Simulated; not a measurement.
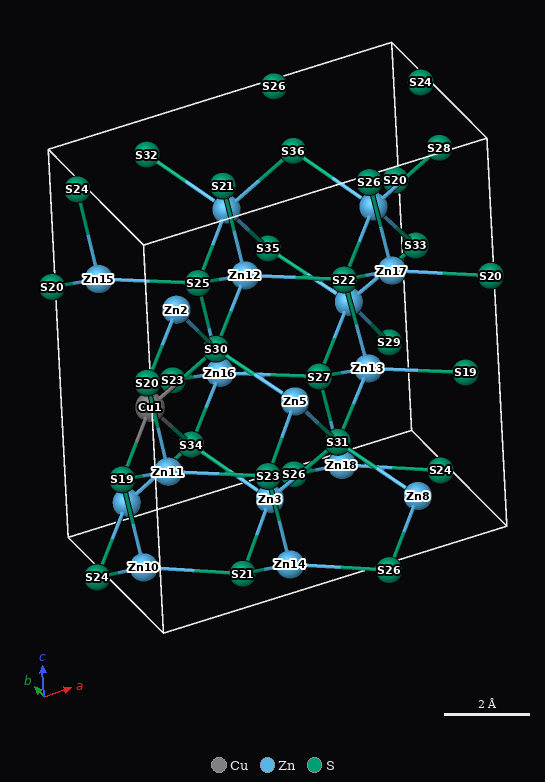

The starting structure (ball-and-stick view of the cell of the calculation, seen slightly off an axis; atoms are numbered from 1 in the order of the input). An atom can appear more than once, as a periodic image. Near neighbours in the periodic cell (some may lie outside the picture): Cu has 4 S at 2.32 to 2.33 Å; Zn has 4 S at 2.32 to 2.37 Å; S has 1 Cu at 2.32 to 2.33 Å and 3 Zn at 2.32 to 2.33 Å; S has 4 Zn at 2.36 to 2.37 Å.

# Geometry relaxation, with input and output: Zn17CuS18 (charge −1) (part 1 of 3)

Zn17CuS18 (defect cell, 36 atoms in the cell, total charge −1), computed with DFT PBE, scalar-relativistic, plane waves, PAW, spin-polarised.

The structure derives from a Materials Project entry. It belongs to a series of runs on one base structure; here: Cu on a Zn site (b), charge -1, atoms relaxed at the host's cell, started again with a moment of 2 μB. Figures and captions count atoms from 1; the log counts them from 0 in places.

### The input
```yaml
crystal:
  lattice:
    - [5.766100402, 3.3290596192, -6.3046430599]
    - [-1.0e-10, -6.6581192385, -6.3046430599]
    - [-5.7661004019, 3.3290596193, -6.3046430599]
  atoms:
    - { symbol: Cu, position: [0.1095650447, 0.4427785759, 0.4428730369], spin: 2.0 }
    - { symbol: Zn, position: [0.1143556849, 0.1133837476, 0.7738992222] }
    - { symbol: Zn, position: [0.4405383519, 0.4472001781, 0.1138734627] }
    - { symbol: Zn, position: [0.7805134408, 0.447176709, 0.773891865] }
    - { symbol: Zn, position: [0.4405320454, 0.1134036691, 0.4477267898] }
    - { symbol: Zn, position: [0.1143259267, 0.7734521649, 0.1138178881] }
    - { symbol: Zn, position: [0.4443863183, 0.7771811582, 0.7777237761] }
    - { symbol: Zn, position: [0.7780242006, 0.110889879, 0.1113880745] }
    - { symbol: Zn, position: [0.7804801982, 0.7734331664, 0.4476787815] }
    - { symbol: Zn, position: [0.0533046963, 0.3861256637, 0.0594227363] }
    - { symbol: Zn, position: [0.0533620616, 0.0587924341, 0.3867086205] }
    - { symbol: Zn, position: [0.3867714593, 0.3857405386, 0.7201342691] }
    - { symbol: Zn, position: [0.7260496151, 0.3861272694, 0.3866552363] }
    - { symbol: Zn, position: [0.3877817431, 0.0558131899, 0.0563193] }
    - { symbol: Zn, position: [0.0529818778, 0.7196137628, 0.7201759142] }
    - { symbol: Zn, position: [0.3868399527, 0.7196367437, 0.3863407647] }
    - { symbol: Zn, position: [0.7229641792, 0.0557995938, 0.7211350054] }
    - { symbol: Zn, position: [0.7229667701, 0.7206264049, 0.0563086345] }
    - { symbol: S, position: [0.9872590239, 0.3200504611, 0.3206179929] }
    - { symbol: S, position: [0.9869934171, 0.9857188045, 0.6524012289] }
    - { symbol: S, position: [0.3190296963, 0.319837743, 0.9862315745] }
    - { symbol: S, position: [0.6528680633, 0.3198275677, 0.6523834281] }
    - { symbol: S, position: [0.3190502711, 0.9857323599, 0.3203436365] }
    - { symbol: S, position: [0.9869958796, 0.6518567898, 0.9862633968] }
    - { symbol: S, position: [0.3196420495, 0.6524594659, 0.6529842693] }
    - { symbol: S, position: [0.6527187142, 0.9855685557, 0.9860742305] }
    - { symbol: S, position: [0.6529162259, 0.6518564482, 0.3203358045] }
    - { symbol: S, position: [0.9303231684, 0.2631805071, 0.9293878381] }
    - { symbol: S, position: [0.9303266267, 0.9289097523, 0.2636790236] }
    - { symbol: S, position: [0.261450488, 0.2669220549, 0.5948095188] }
    - { symbol: S, position: [0.5960299806, 0.263186422, 0.2636804153] }
    - { symbol: S, position: [0.263678628, 0.9304201271, 0.9308769417] }
    - { symbol: S, position: [0.9339712674, 0.5944083582, 0.5948757548] }
    - { symbol: S, position: [0.2615374132, 0.5944379131, 0.2673098455] }
    - { symbol: S, position: [0.5975370248, 0.9304167568, 0.5970120748] }
    - { symbol: S, position: [0.5975661853, 0.596513405, 0.9309039575] }
  host:
    lattice:
      - [3.8440669346, 0.0, 0.0]
      - [-1.9220334673, 3.3290596193, 0.0]
      - [0.0, 0.0, 6.3046430599]
    atoms:
      - { symbol: Zn, position: [0.3333333333, 0.6666666667, 0.0002666737] }
      - { symbol: Zn, position: [0.6666666667, 0.3333333333, 0.5002666737] }
      - { symbol: S, position: [0.3333333333, 0.6666666667, 0.3747333263] }
      - { symbol: S, position: [0.6666666667, 0.3333333333, 0.8747333263] }
total_charge: -1
basis:
  ecutwfc: 420
  xc_grid: 2
kpoints:
  mp_grid: { grid: [2, 2, 2], shift: [0.5, 0.5, 0.5] }
hamiltonian:
  xc: pbe
scf:
  occupations: { method: gaussian, width: 0.01 }
output:
  forces: true
  stress: false
  eigenvalues: true
  populations: true
  charged_corrections:
    defect_position: [0.11102222, 0.44435555, 0.44435555]
    epsilon: [[9.0014, 0.0, 0.0], [0.0, 9.0014, 0.0], [0.0, 0.0, 9.6071]]
  write_density: true
  write_potential: true
  elf: true
  volumetric_format: npy
magnetization:
  spin_polarized: true
relax:
  adjacent_minimum: "off"
  f_tol: 0.025
  max_steps: 45
```

Hardware: 4 threads of AMD EPYC (Zen 3), 32 GiB of memory available, shared host.

Command:
```bash
dft run input.yaml --threads 4 --pin off --max-ram 10240MiB --backend cpu --events-out ev --progress --plain --runs-dir out
```

### The program's output
```
Engine: dft, x86_64-unknown-linux-gnu
Pseudopotentials: kind: paw
Pseudopotential: Cu, paw, valence charge 19, recommended cutoff 420 eV (normal), Cu.paw
Pseudopotential: Zn, paw, valence charge 12, recommended cutoff 420 eV (normal), Zn.paw
Pseudopotential: S, paw, valence charge 6, recommended cutoff 420 eV (normal), S.paw
Functional definition: PBE
  parameter kappa = 0.804
  parameter beta = 0.06672455060314922
  exchange = pbe_x(kappa = kappa, mu = beta*pi^2/3)
  correlation = pbe_c(beta = beta)
Crystal: 36 atoms, lattice volume = 726.132 Å³
Basis set: ecut = 420 eV, 14223 PW (Γ), exchange–correlation on 128×128×128 points (8 copies of the dense FFT grid, shifted against one another)
Bands: 203, of which v1, the nominal top of the filled ones, is band 166 counted from 1 (165 counted from 0)
Symmetry: 1 space group operations
Space group: P1 (ITA 1), of the structure as read, at distance tolerance 9.0e-5 Å
Magnetic group: BNS 1.1 (UNI 1), of the structure as read, at distance tolerance 9.0e-5 Å
k-points: 4 of 8 (time reversal used)
Non-local potential: Cu, projectors of the file, l = 0: 3, l = 1: 2, l = 2: 3, l = 3: 1
Non-local potential: Zn, projectors of the file, l = 0: 2, l = 1: 2, l = 2: 3, l = 3: 1
Non-local potential: S, projectors of the file, l = 0: 2, l = 1: 2, l = 2: 2
PAW form: soft (Blöchl's): semilocal exchange-correlation on the pseudo side does not see the compensation charge
PAW one-centre angular grid: Cu, 590 points (default); XC on 64 Gauss nodes
PAW one-centre angular grid: Zn, 590 points (default); XC on 64 Gauss nodes
PAW one-centre angular grid: S, 110 points (default); XC on 64 Gauss nodes
Initial density: superposition of atomic densities (chi_scale 0.1, normalization cell, long waves kept (reshape's long-wave potential 0.18 eV rms))
Starting moments: Σ|m| = 2 μB on 1 of 36 sites
Initial wavefunctions: pseudopotential atomic-orbital guess
Functional: x = pbe(κ = 0.804, μ = 0.2195149727645171), c = pbe(β = 0.06672455060314922)
SCF iter   1: F=—  HF=-79315.001274 eV  |F-HF|=—  |Δ(HF+E_count)|=         —  Δρ=1.32e-1 (↑6.86e-2 ↓1.32e-1)  dr2=3.19e2  dr2_m=6.85e0  M=4.000 μB ∫|m|=4.497 μB  β_m=1.00  ethr=3.10e-3  ⟨swp⟩=6.0  Hψ=5993  notcnv=0  defer=54
preconditioner: auto → Resta (q_TF=auto, 2.395 Å⁻¹)  ε∞=6.4  [insulator: Δε(μ)=0.059 eV  Ē_g=10.628 eV  σ=0.010 eV  W_gap=0.66  n_scr=178 (ndim 8)  ℏωp=24.8 eV  f_vac=0.010  D(μ)=38.57/eV (n_scr^D=372)  ε∞_Penn≈6.4]
spin=Collinear: Resta preconditioning applied to the charge; magnetization (m = ρ↑ − ρ↓) channel mixes plain (no charge-response kernel on spin).
SCF iter   2: F=—  HF=-79328.309991 eV  |F-HF|=—  |Δ(HF+E_count)|=    1.33e1  Δρ=1.21e-1 (↑2.23e-2 ↓1.21e-1)  dr2=5.48e1  dr2_m=3.04e1  M=0.000 μB ∫|m|=0.322 μB  β_m=0.30  ethr=3.10e-3  ⟨swp⟩=4.1  Hψ=4647  notcnv=0  defer=244
SCF iter   3: F=—  HF=-79310.496797 eV  |F-HF|=—  |Δ(HF+E_count)|=    1.78e1  Δρ=7.50e-2 (↑2.07e-2 ↓7.50e-2)  dr2=1.93e1  dr2_m=1.42e1  M=0.000 μB ∫|m|=0.239 μB  β_m=0.30  ethr=3.10e-3  ⟨swp⟩=3.5  Hψ=4183  notcnv=0  defer=226
SCF iter   4: F=—  HF=-79307.386117 eV  |F-HF|=—  |Δ(HF+E_count)|=    3.11e0  Δρ=3.78e-2 (↑3.78e-2 ↓2.45e-2)  dr2=1.49e0  dr2_m=6.18e0  M=0.000 μB ∫|m|=0.315 μB  β_m=0.30  ethr=3.10e-3  ⟨swp⟩=3.2  Hψ=3422  notcnv=0  defer=226
SCF iter   5: F=—  HF=-79311.667313 eV  |F-HF|=—  |Δ(HF+E_count)|=    4.28e0  Δρ=5.00e-2 (↑6.76e-3 ↓5.00e-2)  dr2=1.29e1  dr2_m=3.67e0  M=0.000 μB ∫|m|=0.125 μB  β_m=0.30  ethr=4.50e-4  ⟨swp⟩=4.0  Hψ=4931  notcnv=0  defer=226
SCF iter   6: F=—  HF=-79307.279299 eV  |F-HF|=—  |Δ(HF+E_count)|=    4.39e0  Δρ=1.73e-2 (↑1.45e-2 ↓1.73e-2)  dr2=1.03e-1  dr2_m=1.67e0  M=0.000 μB ∫|m|=0.129 μB  β_m=0.30  ethr=4.50e-4  ⟨swp⟩=3.0  Hψ=3610  notcnv=0  defer=226
SCF iter   7: F=—  HF=-79307.407915 eV  |F-HF|=—  |Δ(HF+E_count)|=   1.29e-1  Δρ=1.35e-2 (↑9.37e-3 ↓1.35e-2)  dr2=1.01e-1  dr2_m=8.68e-1  M=0.000 μB ∫|m|=0.096 μB  β_m=0.30  ethr=3.11e-5  ⟨swp⟩=2.0  Hψ=3266  notcnv=0  defer=226
SCF iter   8: F=—  HF=-79307.452396 eV  |F-HF|=—  |Δ(HF+E_count)|=   4.45e-2  Δρ=1.01e-2 (↑1.01e-2 ↓6.06e-3)  dr2=9.57e-2  dr2_m=4.34e-1  M=0.000 μB ∫|m|=0.086 μB  β_m=0.30  ethr=3.05e-5  ⟨swp⟩=3.0  Hψ=2906  notcnv=0  defer=226
Mixer restart at iter 8: flushing history
spin-set hold released at iteration 8 (site moments contracting): the magnetisation degrees of freedom join the quasi-Newton model from the next iteration; the mixer history was flushed
SCF iter   9: F=—  HF=-79307.467124 eV  |F-HF|=—  |Δ(HF+E_count)|=   1.47e-2  Δρ=5.98e-3 (↑5.91e-3 ↓5.98e-3)  dr2=2.14e-3  dr2_m=2.35e-1  M=0.000 μB ∫|m|=0.060 μB  β_m=0.59  ethr=2.88e-5  ⟨swp⟩=2.0  Hψ=3263  notcnv=0  defer=226
SCF iter  10: F=—  HF=-79307.595435 eV  |F-HF|=—  |Δ(HF+E_count)|=   1.28e-1  Δρ=6.68e-3 (↑6.68e-3 ↓4.13e-3)  dr2=5.60e-1  dr2_m=1.12e-2  M=0.000 μB ∫|m|=0.021 μB  β_m=0.59  ethr=6.44e-7  ⟨swp⟩=5.0  Hψ=4508  notcnv=0  defer=226
SCF iter  11: F=—  HF=-79307.491604 eV  |F-HF|=—  |Δ(HF+E_count)|=   1.04e-1  Δρ=4.95e-4 (↑4.95e-4 ↓3.18e-4)  dr2=3.46e-3  dr2_m=6.90e-5  M=0.000 μB ∫|m|=0.004 μB  β_m=0.80  ethr=6.44e-7  ⟨swp⟩=4.1  Hψ=4926  notcnv=0  defer=226
SCF iter  12: F=—  HF=-79307.491688 eV  |F-HF|=—  |Δ(HF+E_count)|=   8.44e-5  Δρ=2.64e-4 (↑2.15e-4 ↓2.64e-4)  dr2=1.23e-3  dr2_m=4.53e-6  M=0.000 μB ∫|m|=0.002 μB  β_m=0.90  ethr=6.44e-7  ⟨swp⟩=2.0  Hψ=1912  notcnv=0  defer=226
SCF iter  13: F=—  HF=-79307.491567 eV  |F-HF|=—  |Δ(HF+E_count)|=   1.22e-4  Δρ=1.97e-5 (↑1.97e-5 ↓1.81e-5)  dr2=1.01e-5  dr2_m=4.62e-8  M=0.000 μB ∫|m|=0.000 μB  β_m=0.95  ethr=3.71e-7  ⟨swp⟩=2.0  Hψ=2726  notcnv=0  defer=226
SCF iter  14: F=-79307.491564 eV  HF=-79307.491581 eV  |F-HF|=1.77e-5  |Δ(HF+E_count)|=   1.47e-5  Δρ=2.55e-5 (↑2.55e-5 ↓2.46e-5)  dr2=1.21e-5  dr2_m=1.32e-8  M=0.000 μB ∫|m|=0.000 μB  ethr=3.05e-9  ⟨swp⟩=19.6  Hψ=17992  notcnv=0
WARN: the starting moments were not kept: the SCF closed with an absolute magnetisation of 1.3e-4 μB, where they sum to 2 μB in size (1 site). That is at most 0.1 of that sum. Measured as dr2_m measures the in/out step, that magnetisation stands 3.8e-9 eV from none, at or under the dr2_threshold of 1.6e-5 eV: it is no larger than a step whose dr2_m would equal this threshold. The system may hold no moment; this SCF shows only that its start led to no more than that. To try another start: raise the starting moments (crystal.atoms[].spin, magnetization.per_species, magnetization.initial_magnetization, or on a non-collinear deck that types none of these the spinor_matrix: blocks that start its atoms; where the total moment is fixed, keep their sum and leave initial_magnetization as it is; typed ones take the place of any that the run laid by itself, positive ones on a crystal's lanthanoids without a Hubbard term where scf.initial_density.shell_occupations: [] is typed) or, if the notice of its spin-set hold's release reads "site moments contracting" or "site moments show no strong build", lengthen the hold (scf.mixing.spin_hold: { on: { confirm: 4 } }). Each may lead to a state that holds a moment. A second SCF, from the converged charge density, with the starting moments and any scf.initial_density.shell_occupations laid on it anew, would have followed, and was not run: the deck does not ask for one (magnetization.retry_lost_moments is false, the default). To let it run, set magnetization.retry_lost_moments: true and run the deck again, where that key's refused combinations let it; where memory then withholds it, that run's warning says so.
SCF 1 converged in 14 iterations: F = -79307.491564 eV  dr2 = 1.21e-5
  greatest PAW one-centre occupation: 1.000 electrons in one spin orbital (limit 2), on the Cu atom at site 0 (counted from 0), in its partial waves of l = 0
relax step   1: F+E_penalty+E_count = -79307.49156378 eV  Δ(F+E_penalty+E_count) = +0.000e0 eV  max|allowed force component| = 7.265e-3 eV/Å  Δτ_max = 0.0000 Å  (14 SCF iters, dr2 threshold 1.56e-5 eV, accepted)
Initial density: handed on by an earlier stage of this run
Starting moments: Σ|m| = 2 μB on 1 of 36 sites; this step starts from the density that it was given
Initial wavefunctions: those handed on with the density
iter 1 solved again at ethr=3.64e-9 eV; its pass at ethr=3.10e-3 eV (dr2=1.21e-5 eV) is discarded
SCF iter   1: F=—  HF=-79307.491581 eV  |F-HF|=—  |Δ(HF+E_count)|=         —  Δρ=2.56e-5 (↑2.56e-5 ↓2.46e-5)  dr2=1.21e-5  dr2_m=1.32e-8  M=0.000 μB ∫|m|=0.000 μB  β_m=0.30  ethr=3.64e-9  ⟨swp⟩=1.0  Hψ=3808  notcnv=0
preconditioner: auto → Resta (q_TF=auto, 2.395 Å⁻¹)  ε∞=6.6  [insulator: Δε(μ)=2.235 eV  Ē_g=10.444 eV  σ=0.010 eV  W_gap=1.00  n_scr=178 (ndim 8)  ℏωp=24.8 eV  f_vac=0.041  D(μ)=0.00/eV (n_scr^D=0)  ε∞_Penn≈6.6]
spin=Collinear: Resta preconditioning applied to the charge; magnetization (m = ρ↑ − ρ↓) channel mixes plain (no charge-response kernel on spin).
SCF iter   2: F=—  HF=-79307.491576 eV  |F-HF|=—  |Δ(HF+E_count)|=   5.00e-6  Δρ=6.44e-6 (↑6.16e-6 ↓6.44e-6)  dr2=2.06e-6  dr2_m=8.71e-9  M=0.000 μB ∫|m|=0.000 μB  β_m=0.33  ethr=3.64e-9  ⟨swp⟩=2.0  Hψ=2550  notcnv=0
SCF iter   3: F=—  HF=-79307.491577 eV  |F-HF|=—  |Δ(HF+E_count)|=   9.59e-7  Δρ=5.47e-6 (↑5.47e-6 ↓4.62e-6)  dr2=1.32e-6  dr2_m=5.02e-9  M=0.000 μB ∫|m|=0.000 μB  β_m=0.52  ethr=6.21e-10  ⟨swp⟩=2.0  Hψ=2550  notcnv=0
SCF iter   4: F=—  HF=-79307.491579 eV  |F-HF|=—  |Δ(HF+E_count)|=   1.14e-6  Δρ=4.63e-6 (↑3.96e-6 ↓4.63e-6)  dr2=8.18e-7  dr2_m=1.90e-9  M=0.000 μB ∫|m|=0.000 μB  β_m=0.62  ethr=3.98e-10  ⟨swp⟩=2.0  Hψ=2722  notcnv=0
SCF iter   5: F=-79307.491580 eV  HF=-79307.491580 eV  |F-HF|=1.03e-8  |Δ(HF+E_count)|=   1.10e-6  Δρ=1.12e-6 (↑1.12e-6 ↓7.98e-7)  dr2=2.19e-8  dr2_m=2.35e-10  M=0.000 μB ∫|m|=0.000 μB  ethr=3.01e-11  ⟨swp⟩=6.8  Hψ=10368  notcnv=0
the starting moments were not kept: the SCF closed with an absolute magnetisation of 1.9e-5 μB, where they sum to 2 μB in size (1 site). That is at most 0.1 of that sum. Measured as dr2_m measures the in/out step, that magnetisation stands 7.8e-11 eV from none, at or under the dr2_threshold of 1.0e-7 eV: it is no larger than a step whose dr2_m would equal this threshold.
SCF 2 converged in 5 iterations: F = -79307.491580 eV  dr2 = 2.19e-8
relax step   2: F+E_penalty+E_count = -79307.49157967 eV  Δ(F+E_penalty+E_count) = -1.589e-5 eV  max|allowed force component| = 7.034e-3 eV/Å  Δτ_max = 0.0000 Å  (5 SCF iters, accepted)
```

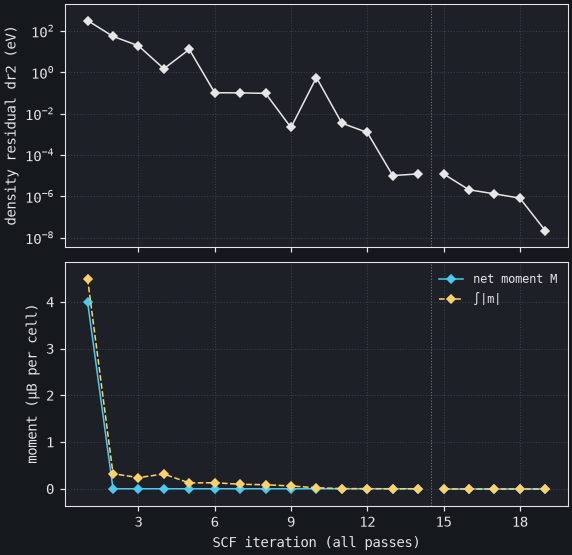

Convergence of the self-consistent field: density residual dr2 and magnetic moment against the SCF iteration. The dotted lines part the SCF passes of the relaxation: geometry steps, rejected trials and re-solves on a re-selected basis. The passes take 14 and 5 iterations. The net moment goes from 4.0 to 0.0 μB per cell, and ∫|m| falls to zero.

```
SCF converged after 5 iterations
Magnetization: 0.0000 μB (166.0000 up, 166.0000 down)
Absolute magnetization: 0.0000 μB (∫|ρ↑−ρ↓|, with the PAW one-centre terms)
Spin contamination: 0.0000 ħ² per cell (⟨S²⟩ above its minimum at these occupations)
Per-site moments (μB) at R_I (Å): [(-2.6378304231980104e-6, 0.9551970092623134), (2.7600544667989343e-8, 0.9584584927394371), (2.7790720464275918e-8, 0.9583837723716917), (2.8707687697435806e-8, 0.9584441732322023), (2.9072832305574158e-8, 0.958375148258626), (2.772742068508237e-8, 0.9584730529952927), (1.3510625493260722e-8, 0.973183162942664), (1.103851970630445e-8, 0.9718835582664941), (2.8593753287889037e-8, 0.958458673214037), (2.378654675218067e-8, 0.9594377422880589), (2.4203917288358132e-8, 0.9596837727565365), (2.384883388084253e-8, 0.9610187741051098), (2.4484481591524377e-8, 0.9594844650138729), (8.42094296768994e-9, 0.9719368887523254), (2.4726705836568863e-8, 0.9611408164556889), (2.435828470972835e-8, 0.961181628856551), (6.216320890087136e-9, 0.9719547810709183), (8.593625009592357e-9, 0.9719496281856986), (-5.881692206734593e-7, 0.9551970092623134), (-9.253229027489115e-8, 0.9719547810709183), (-8.986324293771817e-8, 0.9719491417774466), (-9.291822727146931e-8, 0.9719643921425727), (-9.792096008712862e-8, 0.9719368887523254), (-9.992462247615462e-8, 0.9719539133041635), (-7.707665951377494e-8, 0.973183162942664), (2.7213836584948554e-8, 0.9758034562476899), (-9.543427674187884e-8, 0.9719496281856986), (-1.0758641717764674e-7, 0.9719104477179654), (-1.055447076872419e-7, 0.9718835582664941), (-6.433065162392804e-7, 0.958375148258626), (-1.0747916973581177e-7, 0.9718984394431881), (-1.3041065047432756e-7, 0.9735682002732781), (-6.478356960211773e-7, 0.9584441732322023), (-6.371312502075169e-7, 0.9583837723716917), (-1.2593336825081456e-7, 0.9735624442806428), (-1.300406093885241e-7, 0.9734302126533764)]
Free energy (F): -79307.491580 eV
```

Timing: the PBE relaxation behind this (36 atoms in its input) took 3.1 min of wall time on 4 threads of AMD EPYC 7R43 (Zen 3). The machine was shared, and the program was a development build.
